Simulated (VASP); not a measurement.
## Which magnetic order does FeBiO3 take?

Wanted: the lowest of several collinear orders of FeBiO3. The start is a cell from a database of measured crystal structures.

Main program and level: VASP 6.6.1; PBE, DFT+U (Fe d 4.5 eV), spin-polarised, from parallel moments; plane waves and PAW (Fe, Bi_d, O), in the first sound run; inputs show where later runs differ.

### Step 1. The starting structure

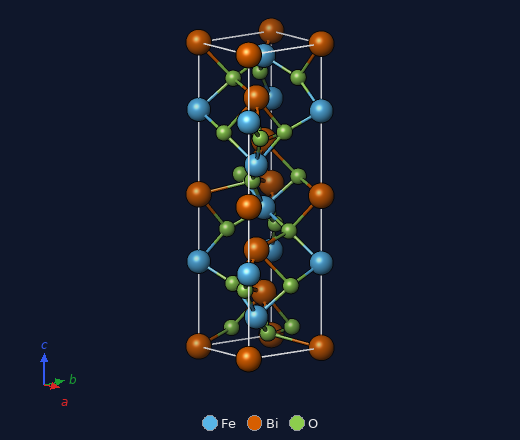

The cell as given, slightly off an axis (iron blue, bismuth orange, oxygen green). This picture shows the conventional cell, with its axes. Bonds to atoms that aren't drawn are left out. Some periodic images of atoms are drawn too.

### Step 2. Magnetic order, 10 atoms, start order ferro

Each run starts from other signs of the moments at the same geometry and cutoff; gentle mixing helps it keep them. Any wave vector in a name is a fraction of the reciprocal vectors of the first cell as typed.

Contents of INCAR:

```
SYSTEM = FeBiO3
PREC = Normal
ENCUT = 480
EDIFF = 1E-06
NELM = 150
ISMEAR = -1
SIGMA = 0.05
LREAL = .FALSE.
ALGO = Normal
GGA = PE
NBANDS = 51
ISPIN = 2
MAGMOM = 4 4 0 0 0 0 0 0 0 0
LDAU = .TRUE.
LDAUTYPE = 2
LDAUL = 2 -1 -1
LDAUU = 4.5 0 0
LDAUJ = 0 0 0
LDAUPRINT = 1
LASPH = .TRUE.
LMAXMIX = 4
LORBIT = 11
LWAVE = .FALSE.
LCHARG = .TRUE.
KPAR = 4
AMIX = 0.2
BMIX = 1E-04
AMIX_MAG = 0.8
BMIX_MAG = 1E-04
```

Contents of POSCAR:

```
FeBiO3
1.0
    2.7938000000      1.6130011821      4.6223333333
   -2.7938000000      1.6130011821      4.6223333333
    0.0000000000     -3.2260023641      4.6223333333
Fe Bi O
2 2 6
Direct
    0.2212000000      0.2212000000      0.2212000000
    0.7212000000      0.7212000000      0.7212000000
    0.0000000000      0.0000000000      0.0000000000
    0.5000000000      0.5000000000      0.5000000000
    0.3973000000      0.5233000000      0.9423000000
    0.9423000000      0.3973000000      0.5233000000
    0.5233000000      0.9423000000      0.3973000000
    0.4423000000      0.0233000000      0.8973000000
    0.0233000000      0.8973000000      0.4423000000
    0.8973000000      0.4423000000      0.0233000000
```

Contents of KPOINTS:

```
Automatic mesh
0
Gamma
8 8 8
0 0 0
```

PAW data sets: Fe, Bi_d and O (PBE family, release 64).

The run is started by

```console
$ mpirun -np 4 vasp_std
```

What it wrote:

```text
[banner, memory and clock lines left out]
running    4 mpi-ranks, on    1 nodes
 distrk:  each k-point on    1 cores,    4 groups
 distr:  one band on    1 cores,    1 groups

 POSCAR found type information on POSCAR FeBiO
 POSCAR found :  3 types and      10 ions
 LDA part: xc-table for (Slater+PW92), standard interpolation
 POSCAR, INCAR and KPOINTS ok, starting setup
 FFT: planning ... GRIDC
 FFT: planning ... GRID_SOFT
 FFT: planning ... GRID
 WAVECAR not read
 entering main loop
       N       E                     dE             d eps       ncg     rms          rms(c)
DAV:   1     0.110884604651E+04    0.11088E+04   -0.37518E+04 13260   0.189E+03
DAV:   2     0.133798423320E+03   -0.97505E+03   -0.91569E+03 13949   0.541E+02
DAV:   3    -0.635355553879E+02   -0.19733E+03   -0.18718E+03 15601   0.247E+02
DAV:   4    -0.790574887687E+02   -0.15522E+02   -0.15318E+02 15795   0.718E+01
DAV:   5    -0.796892845460E+02   -0.63180E+00   -0.63012E+00 19375   0.143E+01    0.408E+01
DAV:   6    -0.634625235132E+02    0.16227E+02   -0.34524E+01 22278   0.727E+01    0.400E+01
DAV:   7    -0.620958007509E+02    0.13667E+01   -0.23062E+01 20604   0.456E+01    0.378E+01
DAV:   8    -0.635676521196E+02   -0.14719E+01   -0.11156E+01 18646   0.460E+01    0.223E+01
DAV:   9    -0.657014103325E+02   -0.21338E+01   -0.37452E+01 20329   0.103E+02    0.476E+01
DAV:  10    -0.623041503363E+02    0.33973E+01   -0.14455E+01 18096   0.497E+01    0.146E+01
DAV:  11    -0.623317182036E+02   -0.27568E-01   -0.56782E+00 19655   0.220E+01    0.436E+00
DAV:  12    -0.622204754574E+02    0.11124E+00   -0.65413E-01 17513   0.919E+00    0.241E+00
DAV:  13    -0.621845257261E+02    0.35950E-01   -0.73269E-02 18951   0.310E+00    0.159E+00
DAV:  14    -0.621683529186E+02    0.16173E-01   -0.26731E-02 17936   0.266E+00    0.747E-01
DAV:  15    -0.621668281031E+02    0.15248E-02   -0.17995E-02 18746   0.151E+00    0.279E-01
DAV:  16    -0.621671083828E+02   -0.28028E-03   -0.46860E-03 18864   0.852E-01    0.124E-01
DAV:  17    -0.621674826947E+02   -0.37431E-03   -0.12953E-03 18079   0.328E-01    0.153E-01
DAV:  18    -0.621673239988E+02    0.15870E-03   -0.12483E-03 16434   0.590E-01    0.457E-02
DAV:  19    -0.621673452096E+02   -0.21211E-04   -0.13169E-04 16817   0.148E-01    0.278E-02
DAV:  20    -0.621673478468E+02   -0.26373E-05   -0.23026E-05 16587   0.377E-02    0.231E-02
DAV:  21    -0.621673470737E+02    0.77312E-06   -0.30734E-06 10936   0.276E-02
   1 F= -.62167347E+02 E0= -.62167347E+02  d E =-.525758E-07  mag=    10.0007
```

Wall time 1.7 min (4 MPI ranks of Intel Xeon 6975P-C (Granite Rapids), shared host); peak memory 2.2 GiB.

The logs omit lines about the potential files and the build; timing stands in the text.

From OUTCAR (step 2):

```text
ion  position               nearest neighbor table
   1  0.221  0.221  0.221-   6 1.94   7 1.94   5 1.94   8 2.12  10 2.12   9 2.12   3 3.07   4 3.31
                             4 3.31   4 3.31
   2  0.721  0.721  0.721-  10 1.94   8 1.94   9 1.94   7 2.12   6 2.12   5 2.12   4 3.07   3 3.31
                             3 3.31   3 3.31
   3  0.000  0.000  0.000-   9 2.31  10 2.31   8 2.31   5 2.52   6 2.52   7 2.52   1 3.07   2 3.31
                             2 3.31   2 3.31
   4  0.500  0.500  0.500-   5 2.31   6 2.31   7 2.31   9 2.52  10 2.52   8 2.52   2 3.07   1 3.31
                             1 3.31   1 3.31
   5  0.397  0.523  0.942-   1 1.94   2 2.12   4 2.31   3 2.52
   6  0.942  0.397  0.523-   1 1.94   2 2.12   4 2.31   3 2.52
   7  0.523  0.942  0.397-   1 1.94   2 2.12   4 2.31   3 2.52
   8  0.442  0.023  0.897-   2 1.94   1 2.12   3 2.31   4 2.52
   9  0.023  0.897  0.442-   2 1.94   1 2.12   3 2.31   4 2.52
  10  0.897  0.442  0.023-   2 1.94   1 2.12   3 2.31   4 2.52

  LATTYP: Found a trigonal (rhomboedric) cell.
 ALAT       =     5.6367594146
 COS(alpha) =     0.5086831894

 Subroutine GETGRP returns: Found  6 space group operations
 (whereof  3 operations were pure point group operations)

The static configuration has the point symmetry C_3 .
 The point group associated with its full space group is C_3v.

 Found     65 irreducible k-points:

   k-points           NKPTS =     65   k-points in BZ     NKDIM =     65   number of bands    NBANDS=     51

   dimension x,y,z NGX =    30 NGY =   30 NGZ =   30
   dimension x,y,z NGXF=    60 NGYF=   60 NGZF=   60

   ENCUT  =  480.0 eV  35.28 Ry    5.94 a.u.  10.07 10.07 10.07*2*pi/ulx,y,z

   NELECT =      82.0000    total number of electrons

 k-points in reciprocal lattice and weights: Automatic mesh
   0.00000000  0.00000000  0.00000000       0.002
   0.12500000 -0.00000000 -0.00000000       0.012
   0.25000000 -0.00000000 -0.00000000       0.012
   0.37500000  0.00000000 -0.00000000       0.012
   0.50000000 -0.00000000 -0.00000000       0.006
   0.12500000  0.12500000 -0.00000000       0.012
   0.25000000  0.12500000 -0.00000000       0.023
   0.37500000  0.12500000 -0.00000000       0.023
   0.50000000  0.12500000  0.00000000       0.023
[...]
-0.37500000  0.50000000  0.37500000       0.012
   0.50000000  0.50000000  0.50000000       0.002

atom =   1  type =  1  l = 2

 onsite density matrix

spin component  1

  1.0129 -0.0222  0.0000 -0.0300  0.0000
 -0.0222  1.0308  0.0000  0.0000 -0.0300
  0.0000  0.0000  0.9833  0.0000  0.0000
 -0.0300  0.0000  0.0000  1.0308  0.0222
  0.0000 -0.0300  0.0000  0.0222  1.0129

spin component  2

  0.1553 -0.0378  0.0000 -0.0743  0.0000
 -0.0378  0.1945 -0.0000 -0.0000 -0.0743
  0.0000 -0.0000  0.0854  0.0000  0.0000
 -0.0743 -0.0000  0.0000  0.1945  0.0378
  0.0000 -0.0743  0.0000  0.0378  0.1553

 occupancies and eigenvectors

  o =  0.0854  v =  0.0000  0.0000  0.0000  0.0000  0.0000 -0.0000 -0.0000  1.0000  0.0000 -0.0000      0.0000  0.0000  0.0000  0.0000  0.0000  0.0000  0.0000  0.0000  0.0000  0.0000
  o =  0.0893  v =  0.0000  0.0000  0.0000  0.0000  0.0000  0.1507  0.5972  0.0000 -0.1698  0.7693      0.0000  0.0000  0.0000  0.0000  0.0000  0.0000  0.0000  0.0000  0.0000  0.0000
  o =  0.0893  v =  0.0000  0.0000  0.0000  0.0000  0.0000  0.7693  0.1698  0.0000  0.5972 -0.1507      0.0000  0.0000  0.0000  0.0000  0.0000  0.0000  0.0000  0.0000  0.0000  0.0000
  o =  0.2604  v =  0.0000  0.0000  0.0000  0.0000  0.0000 -0.5964  0.1469  0.0000  0.7700  0.1727      0.0000  0.0000  0.0000  0.0000  0.0000  0.0000  0.0000  0.0000  0.0000  0.0000
  o =  0.2604  v =  0.0000  0.0000  0.0000  0.0000  0.0000  0.1727 -0.7700  0.0000  0.1469  0.5964      0.0000  0.0000  0.0000  0.0000  0.0000  0.0000  0.0000  0.0000  0.0000  0.0000
  o =  0.9833  v = -0.0000 -0.0000  1.0000  0.0000 -0.0000  0.0000  0.0000  0.0000  0.0000  0.0000      0.0000  0.0000  0.0000  0.0000  0.0000  0.0000  0.0000  0.0000  0.0000  0.0000
  o =  0.9835  v =  0.2050  0.5767  0.0000 -0.2252  0.7581  0.0000  0.0000  0.0000  0.0000  0.0000      0.0000  0.0000  0.0000  0.0000  0.0000  0.0000  0.0000  0.0000  0.0000  0.0000
  o =  0.9835  v =  0.7581  0.2252  0.0000  0.5767 -0.2050  0.0000  0.0000  0.0000  0.0000  0.0000      0.0000  0.0000  0.0000  0.0000  0.0000  0.0000  0.0000  0.0000  0.0000  0.0000
  o =  1.0602  v = -0.5748  0.1984  0.0000  0.7598  0.2301  0.0000  0.0000  0.0000  0.0000  0.0000      0.0000  0.0000  0.0000  0.0000  0.0000  0.0000  0.0000  0.0000  0.0000  0.0000
  o =  1.0602  v =  0.2301 -0.7598 -0.0000  0.1984  0.5748  0.0000  0.0000  0.0000  0.0000  0.0000      0.0000  0.0000  0.0000  0.0000  0.0000  0.0000  0.0000  0.0000  0.0000  0.0000

atom =   2  type =  1  l = 2

 onsite density matrix

spin component  1

  1.0129  0.0222 -0.0000 -0.0300 -0.0000
  0.0222  1.0308  0.0000 -0.0000 -0.0300
 -0.0000  0.0000  0.9833 -0.0000  0.0000
 -0.0300 -0.0000 -0.0000  1.0308 -0.0222
 -0.0000 -0.0300  0.0000 -0.0222  1.0129

spin component  2

  0.1553  0.0378 -0.0000 -0.0743 -0.0000
  0.0378  0.1945 -0.0000  0.0000 -0.0743
 -0.0000 -0.0000  0.0854 -0.0000  0.0000
 -0.0743  0.0000 -0.0000  0.1945 -0.0378
 -0.0000 -0.0743  0.0000 -0.0378  0.1553

 occupancies and eigenvectors

  o =  0.0854  v =  0.0000  0.0000  0.0000  0.0000  0.0000  0.0000 -0.0000  1.0000 -0.0000 -0.0000      0.0000  0.0000  0.0000  0.0000  0.0000  0.0000  0.0000  0.0000  0.0000  0.0000
  o =  0.0893  v =  0.0000  0.0000  0.0000  0.0000  0.0000  0.1501 -0.5971 -0.0000 -0.1702 -0.7694      0.0000  0.0000  0.0000  0.0000  0.0000  0.0000  0.0000  0.0000  0.0000  0.0000
  o =  0.0893  v =  0.0000  0.0000  0.0000  0.0000  0.0000  0.7694 -0.1702 -0.0000  0.5971  0.1501      0.0000  0.0000  0.0000  0.0000  0.0000  0.0000  0.0000  0.0000  0.0000  0.0000
  o =  0.2604  v =  0.0000  0.0000  0.0000  0.0000  0.0000 -0.5964 -0.1468 -0.0000  0.7700 -0.1728      0.0000  0.0000  0.0000  0.0000  0.0000  0.0000  0.0000  0.0000  0.0000  0.0000
  o =  0.2604  v =  0.0000  0.0000  0.0000  0.0000  0.0000  0.1728  0.7700 -0.0000  0.1468 -0.5964      0.0000  0.0000  0.0000  0.0000  0.0000  0.0000  0.0000  0.0000  0.0000  0.0000
  o =  0.9833  v =  0.0000 -0.0000  1.0000 -0.0000 -0.0000  0.0000  0.0000  0.0000  0.0000  0.0000      0.0000  0.0000  0.0000  0.0000  0.0000  0.0000  0.0000  0.0000  0.0000  0.0000
  o =  0.9835  v =  0.2050 -0.5767 -0.0000 -0.2251 -0.7581  0.0000  0.0000  0.0000  0.0000  0.0000      0.0000  0.0000  0.0000  0.0000  0.0000  0.0000  0.0000  0.0000  0.0000  0.0000
  o =  0.9835  v =  0.7581 -0.2251 -0.0000  0.5767  0.2050  0.0000  0.0000  0.0000  0.0000  0.0000      0.0000  0.0000  0.0000  0.0000  0.0000  0.0000  0.0000  0.0000  0.0000  0.0000
  o =  1.0602  v = -0.5748 -0.1985 -0.0000  0.7598 -0.2301  0.0000  0.0000  0.0000  0.0000  0.0000      0.0000  0.0000  0.0000  0.0000  0.0000  0.0000  0.0000  0.0000  0.0000  0.0000
  o =  1.0602  v =  0.2301  0.7598  0.0000  0.1985 -0.5748  0.0000  0.0000  0.0000  0.0000  0.0000      0.0000  0.0000  0.0000  0.0000  0.0000  0.0000  0.0000  0.0000  0.0000  0.0000

 average (electrostatic) potential at core
       1 -45.4191       2 -45.4191       3-104.6639       4-104.6639       5 -68.4718
       6 -68.4718       7 -68.4718       8 -68.4718       9 -68.4718      10 -68.4718

 E-fermi :   6.6809

 spin component 1
 k-point     1 :       0.0000    0.0000    0.0000
  band No.  band energies     occupation
    ...
     42       4.6568      1.00000
     43       4.6568      1.00000
     44       4.9851      1.00000
     45       5.9438      1.00000
     46       5.9438      1.00000
     47      10.8325      0.00000
     48      10.8325      0.00000
     49      11.3478      0.00000
     50      11.7057      0.00000
     51      11.7205      0.00000

 k-point     2 :       0.1250   -0.0000   -0.0000
  band No.  band energies     occupation
    ...
     42       4.6556      1.00000
     43       4.8265      1.00000
     44       5.0781      1.00000
     45       5.8460      1.00000
     46       5.8540      1.00000
     47      10.5397      0.00000
     48      10.6543      0.00000
     49      11.3106      0.00000
     50      11.5625      0.00000
     51      11.5861      0.00000

 k-point     3 :       0.2500   -0.0000   -0.0000
  band No.  band energies     occupation
    ...
     42       4.7081      1.00000
     43       4.9165      1.00000
     44       5.0913      1.00000
     45       5.6212      1.00000
     46       5.6464      1.00000
     47       9.9559      0.00000
     48      10.2091      0.00000
     49      11.0663      0.00000
     50      11.2100      0.00000
     51      11.4623      0.00000

 k-point     4 :       0.3750    0.0000   -0.0000
  band No.  band energies     occupation
    ...
     42       4.7991      1.00000
     43       4.8925      1.00000
     44       4.9955      1.00000
     45       5.3439      1.00000
     46       5.4860      1.00000
     47       9.4261      0.00000
     48       9.6526      0.00000
     49      10.8014      0.00000
     50      10.8841      0.00000
     51      11.4606      0.00000

 k-point     5 :       0.5000   -0.0000   -0.0000
  band No.  band energies     occupation
    ...
     42       4.6336      1.00000
     43       5.0339      1.00000
     44       5.0339      1.00000
     45       5.2719      1.00000
     46       5.2719      1.00000
     47       9.2932      0.00000
     48       9.2932      0.00000
     49      10.7365      0.00000
     50      10.7365      0.00000
     51      11.5044      0.00000

 k-point     6 :       0.1250    0.1250   -0.0000
  band No.  band energies     occupation
    ...
     42       4.6007      1.00000
     43       4.8020      1.00000
     44       5.1433      1.00000
     45       5.6956      1.00000
     46       5.9424      1.00000
     47      10.4310      0.00000
     48      10.7358      0.00000
     49      11.2341      0.00000
     50      11.3580      0.00000
     51      11.6927      0.00000

  Total        2.6613416      2.6613416      4.0150335      0.0000000      0.0000000      0.0000000
  in kB       34.1168318     34.1168318     51.4703641      0.0000000      0.0000000      0.0000000
  external PRESSURE =      39.9013426 kB  Pullay stress =       0.0000000 kB

  energy-cutoff  :      480.00
  volume of cell :      124.98
      direct lattice vectors                 reciprocal lattice vectors
     2.793800000  1.613001182  4.622333333     0.178967714  0.103327058  0.072113651
    -2.793800000  1.613001182  4.622333333    -0.178967714  0.103327058  0.072113651
     0.000000000 -3.226002364  4.622333333     0.000000000 -0.206654116  0.072113651

 POSITION                                       TOTAL-FORCE (eV/Angst)
 -----------------------------------------------------------------------------------
      0.00000      0.00000      3.06738        -0.000000     -0.000000     -0.014000
      0.00000      0.00000     10.00088        -0.000000     -0.000000     -0.014000
      0.00000      0.00000      0.00000        -0.000000     -0.000000     -0.111768
      0.00000      0.00000      6.93350        -0.000000     -0.000000     -0.111768
     -0.35202     -1.55493      8.61094        -0.194165      0.380870      0.041923
      1.52262      0.47261      8.61094        -0.232761     -0.358587      0.041923
     -1.17060      1.08232      8.61094         0.426926     -0.022283      0.041923
      1.17060     -2.14368      6.29978        -0.426926     -0.022283      0.041923
     -2.44178      0.05807      6.29978         0.194165      0.380870      0.041923
      1.27118      2.08561      6.29978         0.232761     -0.358587      0.041923
 -----------------------------------------------------------------------------------
    total drift:                               -0.000000      0.000005      0.004793

  FREE ENERGIE OF THE ION-ELECTRON SYSTEM (eV)
  ---------------------------------------------------
  free  energy   TOTEN  =       -62.1673470737 eV

  energy  without entropy=      -62.1673470211  energy(sigma->0) =      -62.16734705

 total charge
# of ion       s       p       d       tot
------------------------------------------
    1        0.386   0.561   5.828   6.775
    2        0.386   0.561   5.828   6.775
    3        1.651   0.844  10.017  12.511
    4        1.651   0.844  10.017  12.511
    5        1.574   3.439   0.000   5.013
    6        1.574   3.439   0.000   5.013
    7        1.574   3.439   0.000   5.013
    8        1.574   3.439   0.000   5.013
    9        1.574   3.439   0.000   5.013
   10        1.574   3.439   0.000   5.013
--------------------------------------------------
tot         13.518  23.443  31.689  68.650

 magnetization (x)
# of ion       s       p       d       tot
------------------------------------------
    1        0.026   0.045   4.278   4.348
    2        0.026   0.045   4.278   4.348
    3        0.003   0.012   0.001   0.016
    4        0.003   0.012   0.001   0.016
    5        0.011   0.172   0.000   0.183
    6        0.011   0.172   0.000   0.183
    7        0.011   0.172   0.000   0.183
    8        0.011   0.172   0.000   0.183
    9        0.011   0.172   0.000   0.183
   10        0.011   0.172   0.000   0.183
--------------------------------------------------
tot          0.125   1.145   8.557   9.827

[... 6 further parts left out ...]
```

The magnetic state follows from one typed start and may not be the lowest. The gap is read on the k-mesh alone, so it is an upper bound where the band edges lie off the mesh.

Numbers from this step:

```
electronic cycles                                 : 21
electrons                                         : 82
free energy (TOTEN)                               : -62.1673 eV
Fermi energy                                      : 6.681 eV
moment of the cell, from the last line of the log : 10 μB
metallic                                          : no
gap on the k-mesh                                 : 1.523 eV
least direct gap on the k-mesh                    : 1.559 eV
```

Spin moment in the PAW sphere by atom:

```tsv
atom	spin moment in the PAW sphere (μB)
Fe1	4.35
Fe2	4.35
Bi3	0.02
Bi4	0.02
O5	0.18
O6	0.18
O7	0.18
O8	0.18
O9	0.18
O10	0.18
```

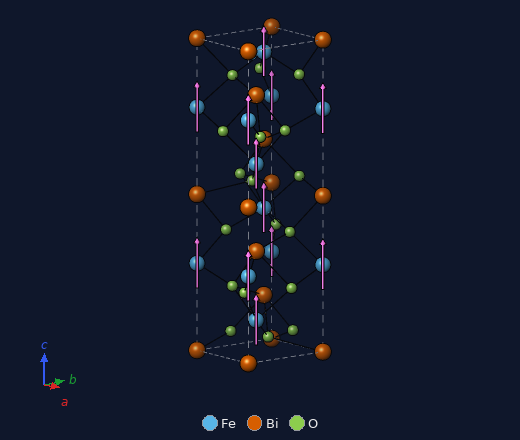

Spin moment in the PAW sphere as arrows, the longest 4.35 μB. Up and down stand for the sign. Arrows give size and sign along the axis of quantisation, drawn up and down the page. Bonds to atoms that aren't drawn are left out. Some periodic images of atoms are drawn too.

Force by atom:

```tsv
atom	x (eV/Å)	y (eV/Å)	z (eV/Å)	size
Fe1	0.000	0.000	-0.014	0.014
Fe2	0.000	0.000	-0.014	0.014
Bi3	0.000	0.000	-0.112	0.112
Bi4	0.000	0.000	-0.112	0.112
O5	-0.194	0.381	0.042	0.430
O6	-0.233	-0.359	0.042	0.430
O7	0.427	-0.022	0.042	0.430
O8	-0.427	-0.022	0.042	0.430
O9	0.194	0.381	0.042	0.430
O10	0.233	-0.359	0.042	0.430
```

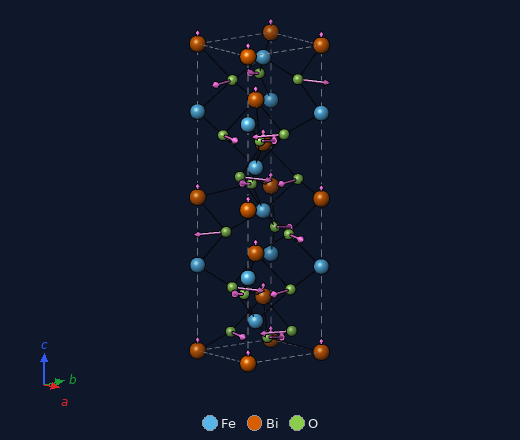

Force as arrows, the longest 0.430 eV/Å. Bonds to atoms that aren't drawn are left out. Some periodic images of atoms are drawn too.

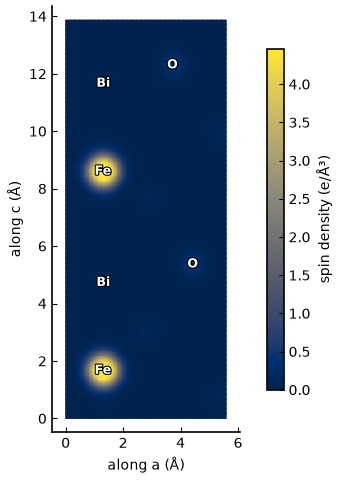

Spin density in the ac plane of the conventional cell at fractional y = 0.000, with atoms of Fe and Bi and O within 0.2 Å of it. The map starts off the cell's origin, so that atoms lie inside it.

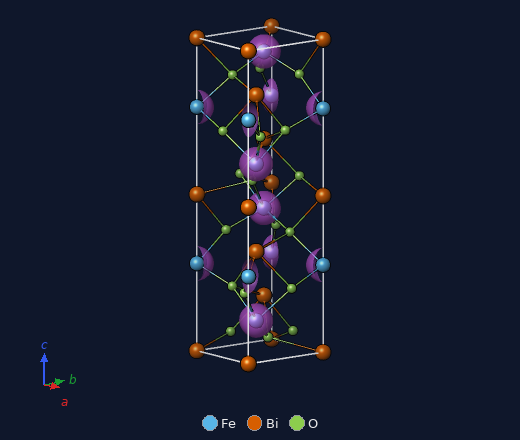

Surface of spin density = 0.6 e/Å³, which holds about 70 % of the integral of its size. Bonds to atoms that aren't drawn are left out.

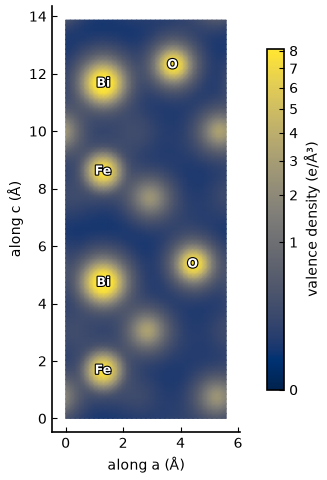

Valence density in the ac plane of the conventional cell at fractional y = 0.000, with atoms of Fe and Bi and O within 0.2 Å of it. It is the smooth field of the valence electrons, not physical close to the nuclei. The map starts off the cell's origin, so that atoms lie inside it. The colour scale is stretched toward low values.

The largest moment at the end is 4.35 μB, and the moments of the cell sum to 10.00 μB.

[end of part 1 of 3]

[Lines on the potential files, build, host, timing and source positions are cut from VASP's logs without a mark.]

[Logs are printed without paths, hosts, clocks, repeated set-up lines and the standing remarks that a program may print on its own settings, such as how far it seeks lower states.]

[Hosts, paths, dates, database ids (printed as entryN), source tags and the programs' standing remarks are cut or masked in the printed files.]

[Runs that stopped without an error message from VASP are left out.]

[In band tables of VASP the shares of atoms and orbitals are scaled to a sum of 1 inside the atoms' spheres.]
